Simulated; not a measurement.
# Where Al_Sr puts its levels in the gap of SrO (Fm-3m)

Wanted: the transition levels of a substitutional impurity in SrO (Fm-3m), from a cell of 54 host atoms with 1 Sr taken out and 1 Al put in.

Calculated with an electronic-structure code; place-levels on r2SCAN runs: charge-transition levels and formation energies with image-charge correction and potential alignment at the atomic sites; PAW set soft_1.

### 1. The starting structure

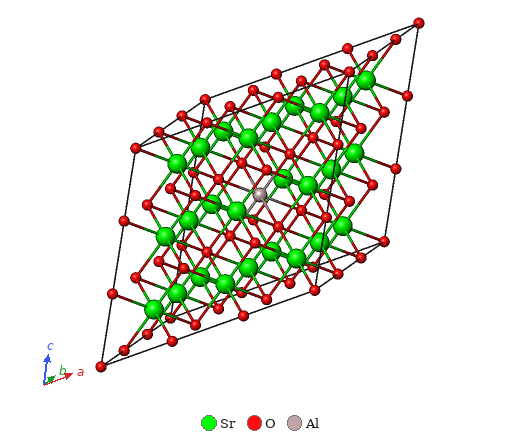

The starting structure, seen slightly off an axis (strontium green, oxygen red, aluminium light grey). Bonds to atoms that aren't drawn are left out. Some periodic images of atoms are drawn too.

The cell holds 54 atoms: 26 Sr, 27 O and 1 Al. Its edges and angles: a = 10.947 Å, b = 10.947 Å, c = 10.947 Å, α = 60.0°, β = 60.0°, γ = 60.0°. It derives from SrO (space group Fm-3m). Nearest the centre at fractional (0.500, 0.500, 0.500): Al27 at 0.00 Å, O30 at 2.58 Å, O36 at 2.58 Å, O52 at 2.58 Å, O48 at 2.58 Å, O46 at 2.58 Å, O34 at 2.58 Å, Sr11 at 3.65 Å.

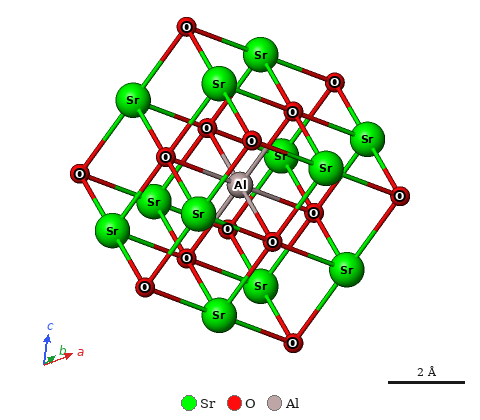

The atoms within 5 Å of the centre.

Structure file:

```xyz
54
Lattice="0.0000 7.7404 7.7404 7.7404 0.0000 7.7404 7.7404 7.7404 0.0000" Properties=species:S:1:pos:R:3 pbc="T T T"
Sr    2.5801    2.5801    2.5801
O     0.0000    0.0000    0.0000
Sr    5.1603    5.1603    2.5801
O     2.5801    2.5801    0.0000
Sr    7.7404    7.7404    2.5801
O     5.1603    5.1603    0.0000
Sr    5.1603    2.5801    5.1603
O     2.5801    0.0000    2.5801
Sr    7.7404    5.1603    5.1603
O     5.1603    2.5801    2.5801
Sr   10.3205    7.7404    5.1603
O     7.7404    5.1603    2.5801
Sr    7.7404    2.5801    7.7404
O     5.1603    0.0000    5.1603
Sr   10.3205    5.1603    7.7404
O     7.7404    2.5801    5.1603
Sr   12.9007    7.7404    7.7404
O    10.3205    5.1603    5.1603
Sr    2.5801    5.1603    5.1603
O     0.0000    2.5801    2.5801
Sr    5.1603    7.7404    5.1603
O     2.5801    5.1603    2.5801
Sr    7.7404   10.3205    5.1603
O     5.1603    7.7404    2.5801
Sr    5.1603    5.1603    7.7404
O     2.5801    2.5801    5.1603
Al    7.7404    7.7404    7.7404
O     5.1603    5.1603    5.1603
Sr   10.3205   10.3205    7.7404
O     7.7404    7.7404    5.1603
Sr    7.7404    5.1603   10.3205
O     5.1603    2.5801    7.7404
Sr   10.3205    7.7404   10.3205
O     7.7404    5.1603    7.7404
Sr   12.9007   10.3205   10.3205
O    10.3205    7.7404    7.7404
Sr    2.5801    7.7404    7.7404
O     0.0000    5.1603    5.1603
Sr    5.1603   10.3205    7.7404
O     2.5801    7.7404    5.1603
Sr    7.7404   12.9007    7.7404
O     5.1603   10.3205    5.1603
Sr    5.1603    7.7404   10.3205
O     2.5801    5.1603    7.7404
Sr    7.7404   10.3205   10.3205
O     5.1603    7.7404    7.7404
Sr   10.3205   12.9007   10.3205
O     7.7404   10.3205    7.7404
Sr    7.7404    7.7404   12.9007
O     5.1603    5.1603   10.3205
Sr   10.3205   10.3205   12.9007
O     7.7404    7.7404   10.3205
Sr   12.9007   12.9007   12.9007
O    10.3205   10.3205   10.3205
```

Screening for the image-charge correction: ε∞ = 3.86, ε0 = 21.43, computed on the host (DFPT, PBEsol, on the r2SCAN cell), and a cell off the functional's own equilibrium shifts the ionic part.

The cell's shortest repeat is 10.9 Å.

### 2. The runs of each charge state

Levels follow from differences of total energies between charge states, each relaxed by itself.

Each atom starts 0.05 Å or so off its site in a random direction: a symmetric start keeps its symmetry, and would miss off-centre moves and Jahn–Teller distortions. Forces are taken at one point at (¼, ¼, ¼). The cell holds 1 electron more than the neutral one, with a uniform background that keeps it neutral on the whole.

The sampling was tested on the host first: at the k-points planned (1x1x1 shifted 0.25 0.25 0.25) its energy lies 0.003 eV an atom from the dense-mesh value, under the bound of 0.02 eV set for this test; that bounds the host's error, not the defect's.

One state's input; the others differ in charge, spin, start and seed, and in occupations where the table says so.

The input, qm1.relax/input.yaml:

```yaml
crystal:
  lattice:
    - [0.0, 2.58013597, 2.58013597]
    - [2.58013597, 0.0, 2.58013597]
    - [2.58013597, 2.58013597, 0.0]
  atoms:
    - { symbol: Sr, position: [0.5, 0.5, 0.5] }
    - { symbol: O, position: [0.0, 0.0, 0.0] }
  supercell: [3, 3, 3]
  defects: [{ substitution: { at: 26, symbol: Al } }]
total_charge: -1
basis:
  ecutwfc: 500
  xc_grid: 2
hamiltonian:
  xc: r2scan
  pseudopotentials: { kind: paw, paw: { folder: soft_1 } }
kpoints:
  mp_grid: { grid: [1, 1, 1], shift: [0.25, 0.25, 0.25] }
scf:
  occupations: { method: fixed }
  max_iter: 60
output:
  forces: true
  charged_corrections: { epsilon: 3.86, static_epsilon: 21.43 }
relax:
  f_tol: 0.02
  max_steps: 80
  random_displacement: { amplitude: 0.05, seed: 6563 }
checkpoint:
  write: "../qm1.relax.run"
  compress: false
  write_wavefunctions: true
  write_every: 100000
```

On the command line:

```
$ dft run input.yaml --threads 4 --pin off --max-ram 15073MiB --backend cpu --events-out ev --progress --plain --runs-dir out
```

Defect states can disperse in a cell of this size, so the energy is taken again at a 2×2×2 shifted mesh, on the relaxed structure.

The run of this state that the levels use, under r2SCAN:

The input, qm1.point/input.yaml:

```yaml
crystal:
  checkpoint: "../qm1.relax.run"
  host: checkpoint
total_charge: -1
basis:
  ecutwfc: 500
  xc_grid: 2
hamiltonian:
  xc: r2scan
  pseudopotentials: { kind: paw, paw: { folder: soft_1 } }
kpoints:
  mp_grid: { grid: [2, 2, 2], shift: [0.5, 0.5, 0.5] }
scf:
  occupations: { method: fermi_dirac, width: 0.01 }
  max_iter: 60
output:
  forces: true
  eigenvalues: true
  charged_corrections:
    epsilon: 3.86
    static_epsilon: 21.43
    defect_position: [0.5, 0.5, 0.5]
  eigenstates: { localisation: true }
  populations: true
  band_densities: [{ bands: [v1, v1] }, { bands: [c1, c1] }]
  write_density: true
  write_potential: true
  volumetric_format: npy
checkpoint:
  read: "../qm1.relax.run"
  write: "../qm1.point.run"
  compress: false
  write_wavefunctions: false
  write_every: 100000
```

Relaxations under r2SCAN at one point at (¼, ¼, ¼); times on 4 threads of Arm Neoverse V1, shared host:

| charge | moment (μB) | occupations | outcome | steps | largest displacement against the far atoms (Å) | time |
| --- | --- | --- | --- | --- | --- | --- |
| −1 | 0 | fixed | converged | 12 | 0.56 | 4.3 min |
| 0 | 1 | fixed | converged | 10 | 0.72 | 7.4 min |
| +1 | 0 | fixed | converged | 11 | 0.84 | 3.6 min |

Single points under r2SCAN at a 2×2×2 shifted mesh; times on 4 threads of Arm Neoverse V1, shared host:

| charge | moment (μB) | occupations | outcome | time |
| --- | --- | --- | --- | --- |
| −1 | 0 | fermi-dirac | converged | 2.3 min |
| 0 | 1 | fermi-dirac | converged | 5.6 min |
| +1 | 0 | fermi-dirac | converged | 2.2 min |

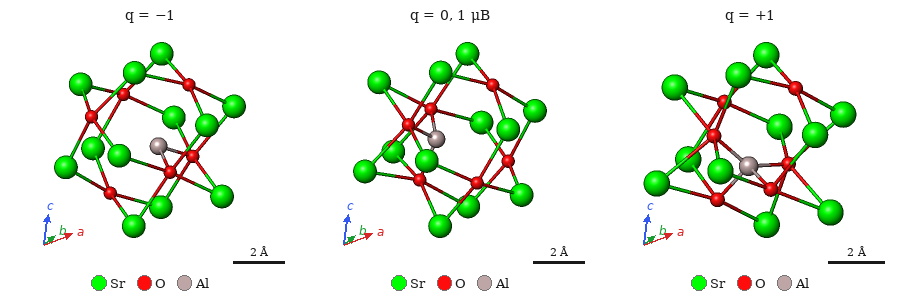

The structures near the centre after relaxation with r2SCAN, by charge.

Distances (Å) from Al27 to the nearest atoms after relaxation with r2SCAN:

| charge | moment (μB) | 1. | 2. | 3. | 4. | 5. | 6. |
| --- | --- | --- | --- | --- | --- | --- | --- |
| −1 | 0 | O 1.89 | O 1.89 | O 2.88 | O 2.88 | Sr 3.24 | O 3.35 |
| 0 | 1 | O 1.85 | O 1.85 | O 1.85 | Sr 3.21 | Sr 3.21 | Sr 3.21 |
| +1 | 0 | O 1.85 | O 1.85 | O 1.86 | O 1.86 | Sr 3.15 | O 3.35 |

### 3. place-levels, r2SCAN

A charged cell interacts with its images and the background, and its potential has another zero than the host's. place-levels removes the first by a point-charge model, screened by the static dielectric constant since the ions have relaxed around the charge, and the second by comparing potentials at atoms far from the defect.

The host is a run of the defect-free crystal in the same cutoffs, grids and k-points, so that basis and sampling errors cancel in part in the differences. Its band edges come from a run of the primitive cell that searches the zone for them. Chemical potentials are energies per atom of Sr (fcc) and Al (fcc), run with the same functional and cutoff.

The input, levels.point.yaml:

```yaml
host:
  run: host.point.run
  levels_from: { run: edges.point.run }
states: [qm1.point.run, q0_M1.point.run, qp1.point.run]
geometry_from:
  qm1.point.run: qm1.relax.run
  q0_M1.point.run: q0_M1.relax.run
  qp1.point.run: qp1.relax.run
chemical_potentials:
  Sr:
    energy: -3555.131429
    dataset: "<sha256 of the dataset>"
  Al:
    energy: -540.418346
    dataset: <sha256 of the dataset>
epsilon: 3.86
static_epsilon: 21.43
vertical:
  - { from: qm1.point.run, to: qm1.point_neutral.run }
  - { from: qp1.point.run, to: qp1.point_neutral.run }
```

On the command line:

```
$ dft place-levels levels.point.yaml -- --threads 4 --pin off --max-ram 15073MiB
```

Numbers of over 12 decimals in the logs are rounded to 6 here.

Output:

```text
[... repeated set-up lines and file paths are left out, and long positions are rounded to six places ...]
(+1/0) 3.766 eV above the valence edge, 0.033 eV under the conduction edge
(0/-1) 4.076 eV above the valence edge, in the conduction band
formation energy of charge +1: -0.888 eV with the Fermi level at the valence edge
formation energy of charge 0: +2.877 eV with the Fermi level at the valence edge
formation energy of charge -1: +6.953 eV with the Fermi level at the valence edge
vertical -1 to 0: no energy, since no alignment is typed
  the change from vertical[0].from (qm1.point.run) to vertical[0].to (qm1.point_neutral.run): by its potential at epsilon 3.86 it stands at 0.486 0.500 0.514, with an rms radius of about 2.0 Å (1.2 1.1 1.2 Å across the planes of the cell's vectors); [...]
vertical +1 to 0: no energy, since no alignment is typed
  the change from vertical[1].from (qp1.point.run) to vertical[1].to (qp1.point_neutral.run): by its potential at epsilon 3.86 it stands at 0.979 0.979 0.201, with an rms radius of about 6.3 Å (3.6 3.6 3.6 Å across the planes of the cell's vectors); [...]
  edges by r2scan of host.levels_from (edges.point.run), its mesh sampled to repeats of 32.84 Å (the valence edge +0.086 eV and the conduction edge -0.223 eV from those of the host's own run), gap 3.799 eV; the host is sampled to repeats of 21.89 Å
  the defect's cells are sampled to repeats of 21.89 Å, like sampling
  charge +1: -108424.6382 eV with its correction of -0.104 eV, at epsilon 21.43, aligned at sites: -0.2036 eV, mean over 21 atomic sites at or beyond 5.47 Å from the defect at [0.5000, 0.5000, 0.5000], with -0.000000 for the charge's moments and without [...]
  charge 0: +0.000 eV for its dipole among its images, +0.162 omitted
  charge -1: -108401.7650 eV with its correction of +0.325 eV, at epsilon 21.43, aligned at sites: -0.2253 eV, mean over 21 atomic sites at or beyond 5.47 Å from the defect at [0.5000, 0.5000, 0.5000], with +0.000000 for the charge's moments and without [...]
  of states[2] (qp1.point.run): it parts from the run at its places by a charge that spreads by about 3.6 Å along one vector (1.5 Å or more is wide), by its potential at epsilon 3.86, taken for that of held ions (one typed too small widens it), where the cell [...]
  of states[1] (q0_M1.point.run): its alignment with the host at atomic sites is doubtful: the cell is too small to show whether the defect's potential has decayed: take a larger one; [...]
  of states[0] (qm1.point.run): its alignment with the host at atomic sites is doubtful: the cell is too small to show whether the defect's potential has decayed: take a larger one; [...]
  of vertical[0].to (qm1.point_neutral.run): stability_check_not_made
  of vertical[1].from (qp1.point.run): it parts from the run at its places by a charge that spreads by about 3.6 Å along one vector (1.5 Å or more is wide), by its potential at epsilon 3.86, taken for that of held ions (one typed too small widens it), where [...]
  of vertical[1].to (qp1.point_neutral.run): its moments are held at its close (magnetization.spin_locking), by a field of 0.031 eV a Bohr magneton, and its energy and levels are of the state that this holds: a run that lets them go can end lower; [...]
```

It took 0.39 s on 4 threads of Arm Neoverse V1, shared host.

Levels between the charges placed, in eV above the valence top:

|  | gap (eV) | (+1/0) | (0/−1) |
| --- | --- | --- | --- |
| r2SCAN | 3.80 | 3.77 | 4.08 |

Corrections by state:

| charge | moment (μB) | image terms and alignment (eV) | band filling (eV) | ε used | over the lowest of its charge, as the program ranks them, band filling apart (eV) |
| --- | --- | --- | --- | --- | --- |
| +1 | 0.0 | -0.104 | - | 21.43 | 0.000 |
| 0 | 1.0 | 0.000 | - | - | 0.000 |
| −1 | 0.0 | 0.325 | - | 21.43 | 0.000 |

The charged structures listed were also run neutral, and place-levels reads from each pair, by the potential or the spins, how wide the charge is by which they differ; that can be the carrier of either run.

| charge | rms radius (Å) | spread where it is widest against the cell (Å) | wide from (Å) | reading |
| --- | --- | --- | --- | --- |
| +1 | 6.3 | 3.64 | 1.55 | wide |
| −1 | 2.0 | 1.22 | 1.55 | narrow |

The neutral runs of these pairs need not share the spin of the lowest neutral state, and very wide values only mean spread over the cell.

From the program's caveats on the states, each cut to its opening words:

- charge +1: it parts from the run at its places by a charge that spreads by about 3.6 Å along one vector (1.5 Å or more is wide), by its potential at epsilon 3.86, taken [...]
- charge +1, 0 (1 μB), −1: its alignment with the host at atomic sites is doubtful: the cell is too small to show whether the defect's potential has decayed: take a larger one
- charge +1: the far atoms show a dipole or second moment of the defect's charge, for which the correction takes or leaves out 0.091 eV: further moments aren't read, and [...]
- charge 0 (1 μB): the far atoms show a dipole or second moment of the defect's charge, for which the correction takes or leaves out 0.162 eV: further moments aren't read, and [...]
- charge 0 (1 μB): flagged: stability check not made
- charge −1: the far atoms show a dipole or second moment of the defect's charge, for which the correction takes or leaves out 0.201 eV: further moments aren't read, and [...]

The host's formation energy from the elements is -2.976 eV per atom; it sets how far the chemical potentials can move.

Limit set by the element alone; other compounds of these elements are not counted. Chemical potentials from the elements' reference states: O 0.00 eV, Sr -5.95 eV, Al 0.00 eV. Formation energies (O-rich), with the Fermi level at the valence top and at the conduction bottom (gap 3.80 eV):

| charge | at valence top (eV) | at conduction bottom (eV) | correction included (eV) |
| --- | --- | --- | --- |
| +1 | -6.84 | -3.04 | -0.10 |
| 0 | -3.07 | -3.07 | 0.00 |
| −1 | 1.00 | -2.80 | 0.32 |

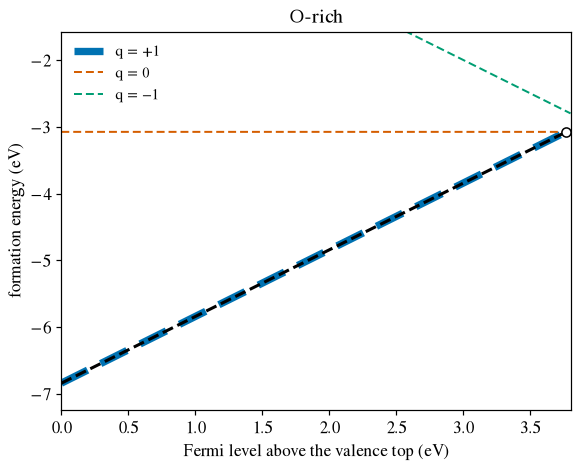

Formation energy against Fermi level; the thick line follows the lowest charge state and circles mark the transition levels.

Limit set by the element alone; other compounds of these elements are not counted. Chemical potentials from the elements' reference states: Sr 0.00 eV, O -5.95 eV, Al 0.00 eV. Formation energies (Sr-rich), with the Fermi level at the valence top and at the conduction bottom (gap 3.80 eV):

| charge | at valence top (eV) | at conduction bottom (eV) | correction included (eV) |
| --- | --- | --- | --- |
| +1 | -0.89 | 2.91 | -0.10 |
| 0 | 2.88 | 2.88 | 0.00 |
| −1 | 6.95 | 3.15 | 0.32 |

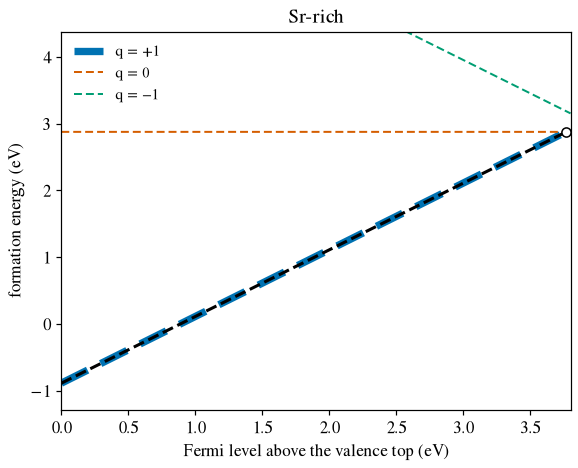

Formation energy against Fermi level; the thick line follows the lowest charge state and circles mark the transition levels.

The charge transition levels (eV, zero at the valence-band top of the host):

|  | conduction bottom | valence top |
| --- | --- | --- |
| Al_Sr | 3.80 | 0.00 |

|  | level | energy (eV) |
| --- | --- | --- |
| Al_Sr | (+1/0) | 3.77 |
| Al_Sr | (0/−1) | 4.08 |

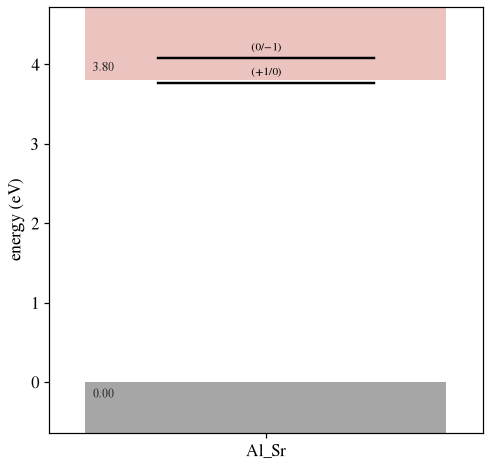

Charge transition levels. Shaded: valence and conduction bands.

### 4. The same at the relaxations' own k-points

The relaxations' own energies give the levels at their sampling, for comparison.

The input, levels.relax_mesh.yaml:

```yaml
host:
  run: host.relax.run
  levels_from: { run: edges.relax.run }
states: [qm1.relax.run, q0_M1.relax.run, qp1.relax.run]
chemical_potentials:
  Sr:
    energy: -3555.131429
    dataset: "<sha256 of the dataset>"
  Al:
    energy: -540.418346
    dataset: <sha256 of the dataset>
```

On the command line:

```
$ dft place-levels levels.relax_mesh.yaml -- --threads 4 --pin off --max-ram 15073MiB
```

Output:

```text
(+1/0) 3.734 eV above the valence edge, 0.065 eV under the conduction edge
(0/-1) 4.041 eV above the valence edge, in the conduction band
formation energy of charge +1: -0.919 eV with the Fermi level at the valence edge
formation energy of charge 0: +2.815 eV with the Fermi level at the valence edge
formation energy of charge -1: +6.856 eV with the Fermi level at the valence edge
  edges by r2scan of host.levels_from (edges.relax.run), its mesh sampled to repeats of 32.84 Å (the valence edge +0.075 eV and the conduction edge -0.477 eV from those of the host's own run), gap 3.799 eV; the host is sampled to repeats of 10.95 Å
[... the lines on each state left out ...]
```

It took 0.14 s on 4 threads.

Levels between neighbouring charges, in eV above the valence top:

|  | gap (eV) | (+1/0) | (0/−1) |
| --- | --- | --- | --- |
| one point at (¼, ¼, ¼) | 3.80 | 3.73 | 4.04 |
| a 2×2×2 shifted mesh | 3.80 | 3.77 | 4.08 |

Going from one point at (¼, ¼, ¼) to a 2×2×2 shifted mesh moves the levels that carry no band-filling term by up to 0.03 eV and formation energies against the elements by up to 0.10 eV.

### 5. Summary of results

```json
{
  "gap of the host": "3.80 eV (r2SCAN)",
  "level (plus 1/0)": "3.77 eV above the valence top",
  "level (0/minus 1)": "4.08 eV above the valence top, past the conduction bottom",
  "lowest of the charges placed, just above the valence top (0.02 eV)": "+1",
  "lowest of the charges placed, just below the conduction bottom (0.02 eV)": "0",
  "lowest formation energy at mid-gap of the charges run, O-rich": "-4.94 eV",
  "lowest formation energy at mid-gap of the charges run, Sr-rich": "1.01 eV"
}
```

Of the charges placed (−1, 0 and +1), the lowest changes at 3.77 eV (+1/0) above the valence top, in a gap of 3.80 eV. (+1/0) lies nearer to a band edge than the share of the finite-size correction in it (0.10 eV), and that correction holds for a localised charge alone. (+1/0) lies 0.03 eV from a band edge, less than the doubt on such levels. Charges above +1 were not placed, so these runs say nothing of levels that involve them. States placed: +1 at 0 μB; 0 at 1 μB; −1 at 0 μB. Other spin states or structures, where not listed, weren't placed. Al is taken at its element; compounds, which aren't counted here, bound the chemical potentials and would shift these formation energies. The lowest formation energy (O-rich) is negative across the gap, so the defect would form by itself: these chemical potentials lie beyond what competing compounds allow, or the host is unstable against it. Going from one point at (¼, ¼, ¼) to a 2×2×2 shifted mesh moves the levels that carry no band-filling term by up to 0.03 eV and formation energies against the elements by up to 0.10 eV. The program doubts the alignment of potentials for at least one state, a sign that the cell is small. Keep in mind: r2SCAN makes the gap too small and tends to spread out bound carriers; where a gas molecule sets a chemical potential or the host's formation energy, its binding is uncorrected.

[Logs are printed without paths, hosts, clocks, repeated set-up lines and the standing remarks that a program may print on its own settings, such as how far it seeks lower states.]

[Hosts, paths, dates, database ids (printed as entryN), source tags and the programs' standing remarks are cut or masked in the printed files.]

[Where a table of states has a column of steps, it counts the stored structures, which are thinned; the runs took as many ionic steps or more.]

[A defect's name tells the site on which it was built; relaxed atoms can leave that site.]

[For some hosts the program warned that the k-mesh of the response run may be too coarse for force constants and the static dielectric constant; such warnings are not shown here.]
